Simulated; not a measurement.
# Vibrational modes of BN

BN in the trigonal space group R3m, with a = 2.489 Å and c = 9.669 Å. Drawn is one of the zone-centre modes. The arrows give direction and relative size of each atom's displacement. Modes computed with LDA by linear response, at the computed lattice constants.

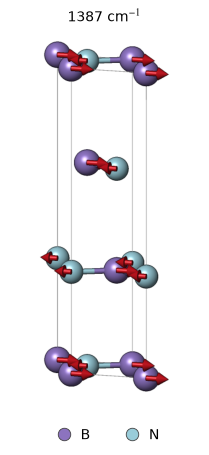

The mode at 1387 cm⁻¹ is twofold, so the motion can also point elsewhere; in it the B and N atoms move against each other, B 1.3 times as far as N, the inverse of their mass ratio. It absorbs infrared light. The electric field that a polar vibration sets up near the zone centre splits off a longitudinal mode at a higher frequency, which isn't drawn here.

The run (DFPT phonons, LDA, BN, 2 atoms, k-mesh 12×12×12, cutoff 420 eV) took 38 s on 2 threads of Arm Neoverse V2, shared host.
